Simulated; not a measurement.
# Ag (Fm-3m): electron–phonon coupling and resistivity, part 2 of 3

The plan: relax Ag (Fm-3m), check its phonons, and, if the lattice is stable, compute its Eliashberg function and ρ(T).

DFT PBE, scalar-relativistic, plane waves, PAW.

So far. Step 2 (Relaxation): The largest force is now zero by symmetry and the largest stress component 0.0011 GPa, small enough for phonons. The relaxed cell has a = 4.151 Å (conventional setting).

## 3. Phonons: q 2×2×2, k 6×6×6

Couplings are defined for a stable lattice alone, so phonons come first.

Contents of input.yaml:

```yaml
crystal:
  lattice:
    - [0.0, 2.0753695766, 2.0753695766]
    - [2.0753695766, 0.0, 2.0753695766]
    - [2.0753695766, 2.0753695766, 0.0]
  atoms:
    - { symbol: Ag, position: [0.0, 0.0, 0.0] }
kpoints:
  mp_grid: { grid: [6, 6, 6] }
hamiltonian:
  xc: pbe
scf:
  occupations: { method: methfessel_paxton, width: 0.2 }
output:
  eigenvalues: true
phonons:
  method: dfpt
  qmesh: [2, 2, 2]
  temperatures: { t_max: 1000, t_step: 50 }
  qpath:
    path:
      - [[0.0, 0.0, 0.0], [0.5, 0.0, 0.5], [0.625, 0.25, 0.625]]
      - [[0.375, 0.375, 0.75], [0.0, 0.0, 0.0], [0.5, 0.5, 0.5], [0.5, 0.25, 0.75], [0.5, 0.0, 0.5]]
    npoints: 10
```

Launch:

```console
dft run input.yaml --threads 4 --pin off --max-ram 10240MiB --backend cpu --events-out ev --progress --plain --runs-dir out
```

Numbers of over 12 decimals in the logs are rounded to 6 here.

Log:

```text
[...]
Crystal: 1 atoms, lattice volume = 17.878 Å³
Basis set: ecut = 420 eV, 339 PW (Γ), exchange–correlation on 40×40×40 points (8 copies of the dense FFT grid, shifted against one another)
Bands: 14, of which v1, the nominal top of the filled ones, is band 10 counted from 1 (9 counted from 0)
Symmetry: 48 space group operations
k-points: 16 of 216
[...]
SCF iter   1: F=—  HF=-7590.488550 eV  |F-HF|=—  |Δ(HF+E_count)|=         —  Δρ=8.19e-4  dr2=2.80e-5  ethr=1.77e-3  ⟨swp⟩=4.0  Hψ=1056  notcnv=0
[...]
SCF iter   6: F=-7590.488795 eV  HF=-7590.488795 eV  |F-HF|=3.64e-12  |Δ(HF+E_count)|=  5.31e-10  S|Δr|=    0.00e0  Δρ=2.32e-7  dr2=1.38e-12  ethr=1.00e-12  ⟨swp⟩=5.8  Hψ=909  notcnv=0
SCF 1 converged in 6 iterations: F = -7590.488795 eV  dr2 = 1.38e-12
[...]
NSCF: frozen V_eff on 16 k-points
[...]
DFPT response loops at q = (0, 0, 0) (fractional): preconditioner auto → Kerker (q_TF=auto, 2.756 Å⁻¹) (partly filled bands, converged f_vac=0.000); β = 1.00, the filter's whole step (`scf.mixing.beta` (0.50) is not read by the response loops under this deck's `scf.mixing.preconditioner`; to damp them name `kerker` or `kerker_dos`, under which they read `scf.mixing.beta`, and type it under 1.00, their step now; both keys bind the ground state too); Broyden in place of MSR1
[...]
SCF converged after 6 iterations
Stability not checked: this state was not tested for a lower state beside it, because cold or Methfessel-Paxton smearing, or corrected tetrahedra, fill the levels in a way that the test cannot read (fill_not_monotonic; see scf.lower_state_search)
Free energy (F): -7590.488795 eV
[...]
Internal energy: -7590.484211 eV  (E = F + TS)
E sigma→0 (E₀):  -7590.487649 eV
Entropy (-TS):   -0.004584 eV (-4.584 meV/atom)
Fermi energy:    16.126952 eV
[...]
--- Band table (eV; the first three rows and the last of 16) ---
  k-point 0: bands = [... 6 lower, 11.6971, 11.6971, 12.6524, 12.6524, 32.1024, 35.4117, 35.4117, 35.4117]
  k-point 1: bands = [... 6 lower, 11.8602, 11.8602, 12.6290, 12.6290, 30.2007, 32.9278, 35.5382, 35.5382]
  k-point 2: bands = [... 6 lower, 11.8015, 13.0430, 13.0430, 13.1451, 23.9800, 32.0463, 34.6244, 34.6244]
  k-point 15: bands = [... 6 lower, 12.2722, 12.8852, 13.5803, 20.1840, 22.8558, 24.0942, 24.7739, 35.8114]
--- Phonons (Γ-DFPT): 1 representative perturbation + reference (Σ response iterations 3) ---
  ASR residual: 1.681e-5 → 0.000e0 eV/Å²; symmetrization residual: 4.851e-12 eV/Å²
  ASR residual per site (eV/Å²): 1.68e-5
  Γ frequencies (cm⁻¹): 0.00 0.00 0.00
--- Phonons (arbitrary-q DFPT): 3 irreducible q on the 2×2×2 mesh ---
  q = [0.0000, 0.0000, 0.0000] (star 1, of the zone-centre solve; hermiticity 3.72e-8, symmetrization 2.88e-7): -0.00 -0.00 -0.00
  q = [0.0000, 0.0000, -0.5000] (star 4, 1 solved perturbation on 68 of 216 k-point pairs; hermiticity 3.39e-9, symmetrization 1.70e-9): 70.81 70.81 161.69
  q = [0.0000, -0.5000, -0.5000] (star 3, 2 solved perturbations in 76 linear systems a pass and spin channel, the states on 46 of 216 k-point pairs; hermiticity 1.95e-8, symmetrization 5.63e-9): 101.39 101.39 157.95
  sum rule: each row above includes the acoustic sum rule's correction from the zone centre's row sums; it moved no ω² by more than (0.21 cm⁻¹)²
  mesh force constants: q→R imaginary residual 0.00e0; ASR residual 1.681e-5 → 0.000e0 eV/Å²; symmetrization residual 1.776e-15 eV/Å²
  interpolated dispersion: 62 rows × 3 modes
  density of states and harmonic sums: on the 26×26×26 q-mesh, interpolated from the force constants of a 2×2×2 supercell (no non-analytic term)
  largest difference from the sums on the solved wave vectors: F 7.53e-2 eV, S 1.08e-4 and C_V 3.23e-5 eV/K
  zero-point energy: 0.019225 eV/cell   skipped modes (ω ≤ 0): 3   left out of the sums: 5.69e-5 of the cell's modes: C_V's classical limit lies that fraction below 3 k_B per atom; for a crystal, a wire or a layer, F and S can be off by more, and a phonons.interpolated_qmesh denser along its periods is the remedy for the sampling
```

It took 1.4 s on 4 threads of Arm Neoverse V2, shared host; peak memory 0.34 GiB.

The column dr2 measures how far the density is from self-consistency, as an energy; F and HF (Harris–Foulkes) agree once it is small.

This step gave:

```
zero point energy                                                              : 0.01922 eV/cell
share of imaginary modes in the plain interpolation between solved wavevectors : 0
highest frequency, solved or plainly interpolated                              : 161.7 cm⁻¹
Debye temperature (second moment)                                              : 201 K
```

Solved on the 2×2×2 mesh alone; all other wavevectors are interpolated. The phonon branches at the labelled points (cm⁻¹):

```
    point  branch 1  branch 2  branch 3
        Γ         0         0         0
        X       101       101       158
        U        93       125       145
jump to K        93       125       145
        Γ         0         0         0
        L        71        71       162
        W       102       134       134
        X       101       101       158
```

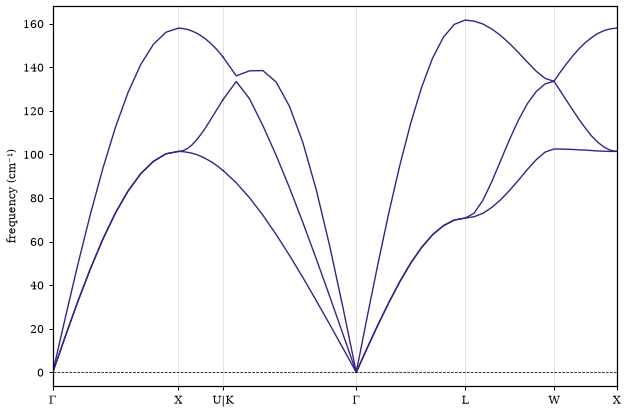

Phonon branches along the path.

Lowest modes at the softest wavevector of the mesh. Modes at q = (0.500, 0.000, 0.000):

```
mode  frequency (cm⁻¹)
   1              70.8
   2              70.8
   3             161.7
```

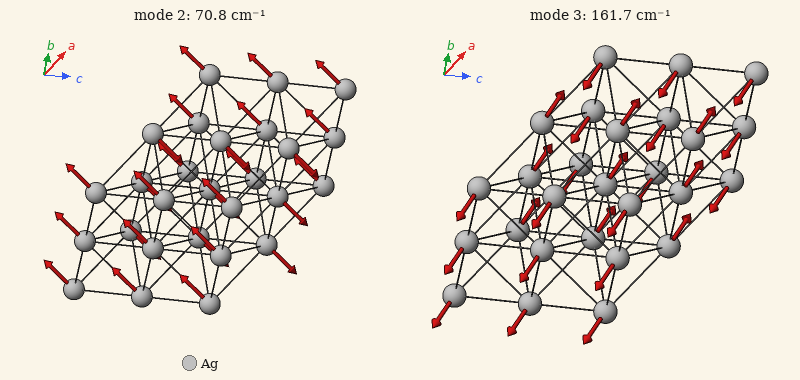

Displacement patterns of modes 2 and 3 at q = (0.500, 0.000, 0.000); arrows are exaggerated. 2×2×2 cells are drawn. The axes are those of the cell as run, not the conventional ones. Some periodic images of atoms are drawn too.

Among the solved wavevectors the lowest mode, translations apart, is 70.8 cm⁻¹, so these are real on this k mesh.

## 4. Resistivity: q 2×2×2, k 6×6×6, scattering 12×12×12

The cheapest meshes give a first estimate and the cost of a run.

input.yaml, as its differences from that of step 3:

```diff
@@ -24 +24,6 @@
     npoints: 10
+  electrical_resistivity:
+    mesh: [12, 12, 12]
+    temperatures: [20.0, 50.0, 80.0, 100.0, 150.0, 200.0, 273.0, 300.0, 400.0, 500.0, 600.0, 800.0]
+  superconductivity: { mesh: [12, 12, 12], eliashberg_equations: false }
+  electron_occupations: "off"
```

Log:

```text
[...]
Crystal: 1 atoms, lattice volume = 17.878 Å³
Basis set: ecut = 420 eV, 339 PW (Γ), exchange–correlation on 40×40×40 points (8 copies of the dense FFT grid, shifted against one another)
Bands: 14, of which v1, the nominal top of the filled ones, is band 10 counted from 1 (9 counted from 0)
Symmetry: 48 space group operations
k-points: 16 of 216
[...]
SCF iter   1: F=—  HF=-7590.488550 eV  |F-HF|=—  |Δ(HF+E_count)|=         —  Δρ=8.19e-4  dr2=2.80e-5  ethr=1.77e-3  ⟨swp⟩=4.0  Hψ=1056  notcnv=0
[...]
SCF iter   6: F=-7590.488795 eV  HF=-7590.488795 eV  |F-HF|=3.64e-12  |Δ(HF+E_count)|=  5.31e-10  S|Δr|=    0.00e0  Δρ=2.32e-7  dr2=1.38e-12  ethr=1.00e-12  ⟨swp⟩=5.8  Hψ=909  notcnv=0
SCF 1 converged in 6 iterations: F = -7590.488795 eV  dr2 = 1.38e-12
[...]
SCF iter   1: F=—  HF=-7590.488550 eV  |F-HF|=—  |Δ(HF+E_count)|=         —  Δρ=8.19e-4  dr2=2.80e-5  ethr=1.77e-3  ⟨swp⟩=4.0  Hψ=1056  notcnv=0
[...]
SCF iter   6: F=-7590.488795 eV  HF=-7590.488795 eV  |F-HF|=5.46e-12  |Δ(HF+E_count)|=  5.31e-10  S|Δr|=    0.00e0  Δρ=2.31e-7  dr2=1.39e-12  ethr=1.00e-12  ⟨swp⟩=2.9  Hψ=475  notcnv=0
SCF 2 converged in 6 iterations: F = -7590.488795 eV  dr2 = 1.39e-12
[...]
SCF converged after 6 iterations
[...]
Free energy (F): -7590.488795 eV
[...]
Internal energy: -7590.484211 eV  (E = F + TS)
E sigma→0 (E₀):  -7590.487649 eV
Entropy (-TS):   -0.004584 eV (-4.584 meV/atom)
Fermi energy:    16.126952 eV
[...]
--- Band table (eV; the first three rows and the last of 16) ---
  k-point 0: bands = [... 6 lower, 11.6971, 11.6971, 12.6524, 12.6524, 32.1024, 35.4117, 35.4117, 35.4117]
  k-point 1: bands = [... 6 lower, 11.8602, 11.8602, 12.6290, 12.6290, 30.2007, 32.9278, 35.5382, 35.5382]
  k-point 2: bands = [... 6 lower, 11.8015, 13.0430, 13.0430, 13.1451, 23.9800, 32.0463, 34.6244, 34.6244]
  k-point 15: bands = [... 6 lower, 12.2722, 12.8852, 13.5803, 20.1840, 22.8558, 24.0942, 24.7739, 35.8114]
[...]
ASR residual: 5.271e-5 → 0.000e0 eV/Å²; symmetrization residual: 4.851e-12 eV/Å²
  ASR residual per site (eV/Å²): 5.27e-5
  Γ frequencies (cm⁻¹): 0.00 0.00 0.00
--- Phonons (arbitrary-q DFPT): 3 irreducible q on the 2×2×2 mesh ---
[...]
interpolated dispersion: 62 rows × 3 modes
[...]
--- Electrical resistivity: potentials and phonons of a 2×2×2 supercell ---
  scattering by harmonic phonons alone, with no dipole-dipole term; scattering by other electrons, impurities, surfaces and spin disorder is left out, and so is spin–orbit coupling
  the resistivity is that of a variational response, whose dependence on the energy is improved iteratively
  at the Fermi level of each mesh (of a tensor a third of its trace):
           mesh   spin    states/(eV spin)  plasma energy (eV)         λ      λ_tr    ħω_log (meV)
       12×12×12                     0.1375              8.9524    0.1339    0.1310          11.920
          6×6×6                     0.1412              9.1921    0.1406    0.1404          11.903
          3×3×3                     0.1236              8.4437    0.1784    0.1786          12.799
  resistivity on the deck's mesh, µΩ·cm:
     T (K)       trace/3  mesh converged            xx            yy            zz    lowest order   relaxation time
     20.00     5.1455e-3              no     5.1455e-3     5.1455e-3     5.1455e-3       1.1651e-2         6.3178e-3
     50.00     1.4363e-1             yes     1.4363e-1     1.4363e-1     1.4363e-1       1.7672e-1         1.4152e-1
     80.00     3.6989e-1             yes     3.6989e-1     3.6989e-1     3.6989e-1       4.0249e-1         3.6985e-1
    100.00     5.1948e-1             yes     5.1948e-1     5.1948e-1     5.1948e-1       5.5166e-1         5.2395e-1
    150.00     8.7431e-1             yes     8.7431e-1     8.7431e-1     8.7431e-1       9.1095e-1         8.9016e-1
    200.00      1.2130e0             yes      1.2130e0      1.2130e0      1.2130e0        1.2580e0          1.2389e0
    273.00      1.6950e0             yes      1.6950e0      1.6950e0      1.6950e0        1.7544e0          1.7344e0
    300.00      1.8714e0             yes      1.8714e0      1.8714e0      1.8714e0        1.9363e0          1.9156e0
    400.00      2.5203e0             yes      2.5203e0      2.5203e0      2.5203e0        2.6064e0          2.5816e0
    500.00      3.1662e0             yes      3.1662e0      3.1662e0      3.1662e0        3.2744e0          3.2446e0
    600.00      3.8116e0             yes      3.8116e0      3.8116e0      3.8116e0        3.9424e0          3.9055e0
    800.00      5.1050e0             yes      5.1050e0      5.1050e0      5.1050e0        5.2846e0          5.2294e0
  mean free path at 20 K (of a tensor a third of its trace): 23714 nm by what each carries, 16906 by the Fermi surface alone
  Hall coefficient in a weak field at 20 K (a third of the trace): -1.033e-10 m³/C (as a tensor it moves by 16.9 % between the two finest meshes); by each state's relaxation time: -1.093e-10 m³/C; by a constant relaxation time: -8.484e-11 m³/C
[...]
the resistivity times a path that all electrons share, by the Fermi surface of the deck's mesh alone (a third of the trace): 8.699e-16 Ω·m²
  not converged in the mesh (λ; λ_tr; the resistivity at 20 K by 4.52 %): between neighbouring meshes, the two finest first, λ moves by 4.99 % and 26.84 %, λ_tr by 7.16 % and 27.19 % and the resistivity by up to 4.52 % and 48.90 %; an estimate, no bound, puts it up to 7.5e-7 % above the Boltzmann equation's exact value after up to 5 iterations (at most 30 are made, fewer where the estimate is under 1.0e-6 % of each spin channel's own resistivity)
  vibrations of 8 cells: unjudged by the run; compare a larger repeat
  the changes of the potential over all sites missed a rigid shift's by 0.00 % (the site terms' by 0.15 %)
  between the force constants' wavevectors the phonons are obtained by Fourier interpolation alone: phonons.electron_occupations is off
--- Superconductivity: potentials and phonons of a 2×2×2 supercell ---
  pairing by harmonic phonons, in the closed forms alone; spin fluctuations are left out, and so is spin–orbit coupling
           mesh         λ    ħω_log (meV)  μ* declared at (meV)
       12×12×12    0.1339          11.920               13.354
          6×6×6    0.1406          11.903               13.263
          3×3×3    0.1784          12.799               14.070
  λ by the species' shares of the modes' patterns: Ag 0.1339
  transition temperature on the deck's mesh (K), isotropic and anisotropic, restricted to the Fermi surface (FSR) and over the full bandwidth (FBW), and the last with the density of states resolved in a narrower window:
        μ*   McMillan   Allen–Dynes      iso. FSR      iso. FBW    aniso. FSR    aniso. FBW  narrow window
      0.08      0.000         0.000             -             -             -             -              -
      0.10      0.000         0.000             -             -             -             -              -
      0.12      0.000         0.000             -             -             -             -              -
      0.13          -             -             -             -             -             -              -
      0.14          -             -             -             -             -             -              -
      0.16          -             -             -             -             -             -              -
      0.20          -             -             -             -             -             -              -
  not judged without the Eliashberg equations: between neighbouring meshes, the two finest first, λ moves by 4.99 % and 26.84 %
  vibrations of 8 cells: unjudged by the run; compare a larger repeat
[...]
```

Wall time 6.2 s (4 threads); peak memory 0.41 GiB.

This step gave:

| Item | Value |
| --- | --- |
| resistivity at 300 K | 1.871 μΩ cm |
| coupling constant λ | 0.1339 |
| density of states at the Fermi level | 0.1375 states/eV a spin and cell |
| log mean phonon energy ħω_log | 11.92 meV |
| transport coupling constant λ_tr | 0.131, 0.131, 0.131 (xx, yy, zz) |
| Drude plasma energy | 8.952, 8.952, 8.952 eV (xx, yy, zz) |
| resistivity times mean free path | 8.699, 8.699, 8.699 × 10⁻¹⁶ Ω m² (xx, yy, zz) |
| second-moment phonon energy ħω₂ | 13.35 meV |
| coupling λ by branch | 0.0423, 0.0515, 0.0402 (branches by rank of frequency) |

Some points of the scattering mesh along the symmetry lines, up to three branches each (those of largest λ), at most 39 rows; the frequencies are those of the scattering step, which can differ from the solved and plainly interpolated ones; single rows converge slowly. Mode couplings:

```
    q1      q2      q3  branch  ħω (meV)     λ_q  half width (meV)
0.0833       0  0.0833       1      3.38   0.124           6.11e-4
0.0833       0  0.0833       2      3.38   0.124           6.11e-4
0.0833       0  0.0833       3      5.15  0.0849           9.74e-4
0.1667       0  0.1667       1      6.49  0.0667           0.00121
0.1667       0  0.1667       2      6.49  0.0667           0.00121
0.1667       0  0.1667       3      9.92  0.0496           0.00211
  0.25       0    0.25       1      9.08  0.0381           0.00136
  0.25       0    0.25       2      9.08  0.0381           0.00136
  0.25       0    0.25       3     13.97  0.0342           0.00288
0.3333       0  0.3333       1     11.01  0.0256           0.00134
0.3333       0  0.3333       2     11.01  0.0256           0.00134
0.3333       0  0.3333       3     17.04  0.0272           0.00341
0.4167       0  0.4167       1     12.18  0.0207           0.00132
0.4167       0  0.4167       2     12.18  0.0207           0.00132
0.4167       0  0.4167       3     18.94  0.0318           0.00493
   0.5       0     0.5       1     12.57  0.0196           0.00133
   0.5       0     0.5       2     12.57  0.0196           0.00133
   0.5       0     0.5       3     19.58  0.0319           0.00528
0.5833  0.1667  0.5833       1     12.09  0.0234           0.00148
0.5833  0.1667  0.5833       2     14.15   0.102           0.00885
0.5833  0.1667  0.5833       3     18.85  0.0426           0.00653
  0.25    0.25     0.5       1      8.58  0.0419           0.00133
  0.25    0.25     0.5       2     13.49   0.045           0.00353
  0.25    0.25     0.5       3     17.03  0.0489           0.00612
0.0833  0.0833  0.0833       1      2.27   0.127           2.84e-4
0.0833  0.0833  0.0833       2      2.27   0.127           2.84e-4
0.0833  0.0833  0.0833       3      5.19   0.107           0.00124
0.1667  0.1667  0.1667       1      4.39  0.0849           7.07e-4
0.1667  0.1667  0.1667       2      4.39  0.0849           7.07e-4
0.1667  0.1667  0.1667       3     10.02  0.0444           0.00193
  0.25    0.25    0.25       1      6.21  0.0673           0.00112
  0.25    0.25    0.25       2      6.21  0.0673           0.00112
  0.25    0.25    0.25       3     14.18  0.0366           0.00318
0.3333  0.3333  0.3333       1       7.6  0.0541           0.00135
0.3333  0.3333  0.3333       2       7.6  0.0541           0.00135
0.3333  0.3333  0.3333       3     17.36  0.0379           0.00494
0.4167  0.4167  0.4167       1      8.48  0.0413           0.00128
0.4167  0.4167  0.4167       2      8.48  0.0413           0.00128
0.4167  0.4167  0.4167       3     19.36  0.0365           0.00591
```

By its own test the run is not converged in the mesh. λ = 0.134 and 1.87 μΩ cm at 300 K.

## 5. Electron–phonon run: q 3×3×3, k 9×9×9, scattering 16×16×16

The next rung changes the q mesh, which sets the reach of the force constants and couplings; the k mesh of the density and its response; the scattering mesh, which samples the Fermi surface; the phonon self-energy between the q points, now taken in.

input.yaml, the sections that differ from step 4:

```yaml
kpoints:
  mp_grid: { grid: [9, 9, 9] }
phonons:
  method: dfpt
  qmesh: [3, 3, 3]
  temperatures: { t_max: 1000, t_step: 50 }
  qpath:
    path:
      - [[0.0, 0.0, 0.0], [0.5, 0.0, 0.5], [0.625, 0.25, 0.625]]
      - [[0.375, 0.375, 0.75], [0.0, 0.0, 0.0], [0.5, 0.5, 0.5], [0.5, 0.25, 0.75], [0.5, 0.0, 0.5]]
    npoints: 10
  electrical_resistivity:
    mesh: [16, 16, 16]
    temperatures: [20.0, 50.0, 80.0, 100.0, 150.0, 200.0, 273.0, 300.0, 400.0, 500.0, 600.0, 800.0]
  superconductivity: { mesh: [16, 16, 16] }
# crystal, hamiltonian, scf, output: as in step 4
```

Log:

```text
[...]
Crystal: 1 atoms, lattice volume = 17.878 Å³
Basis set: ecut = 420 eV, 339 PW (Γ), exchange–correlation on 40×40×40 points (8 copies of the dense FFT grid, shifted against one another)
Bands: 14, of which v1, the nominal top of the filled ones, is band 10 counted from 1 (9 counted from 0)
Symmetry: 48 space group operations
k-points: 35 of 729
[...]
not converged in the mesh (λ): between neighbouring meshes, the two finest first, λ moves by 2.53 % and 4.45 % and the anisotropic transition temperature over the full bandwidth at μ* = 0.13 by nothing (neither mesh has one) and nothing (neither mesh has one); converged means that the two finest part by at most 2.00 % and 5.00 %
  vibrations of 27 cells: unjudged by the run; compare a larger repeat
[...]
[key lines of the parts left out:]
SCF converged after 6 iterations
Free energy (F): -7590.570672 eV
Fermi energy:    16.690448 eV
```

It took 46 s on 4 threads; peak memory 2.2 GiB.

This step gave:

```
zero point energy                                 : 0.01923 eV/cell
highest frequency, solved or plainly interpolated : 159.1 cm⁻¹
resistivity at 300 K                              : 1.956 μΩ cm
coupling constant λ                               : 0.1478
density of states at the Fermi level              : 0.1383 states/eV a spin and cell
log mean phonon energy ħω_log                     : 11.67 meV
transport coupling constant λ_tr                  : 0.1358, 0.1358, 0.1358 (xx, yy, zz)
Drude plasma energy                               : 8.964, 8.964, 8.964 eV (xx, yy, zz)
resistivity times mean free path                  : 8.676, 8.676, 8.676 × 10⁻¹⁶ Ω m² (xx, yy, zz)
second-moment phonon energy ħω₂                   : 13.10 meV
coupling λ by branch                              : 0.0424, 0.0551, 0.0503 (branches by rank of frequency)
```

By its own test the run is not converged in the mesh. λ = 0.148 and 1.96 μΩ cm at 300 K, against 0.134 and 1.87 in the run with q 2×2×2, k 6×6×6, scattering 12×12×12 (+10.4 % and +4.5 %). N(E_F) moves by +0.6 % and the coupling-weighted phonon energy by -1.9 %; λ goes as N/ω², which would give +4.5 % if the matrix elements stayed.

(Part 2 of 3 ends here.)

[Logs are printed without paths, hosts, clocks, repeated set-up lines and the standing remarks that a program may print on its own settings, such as how far it seeks lower states.]

[Hosts, paths, dates, database ids (printed as entryN), source tags and the programs' standing remarks are cut or masked in the printed files.]
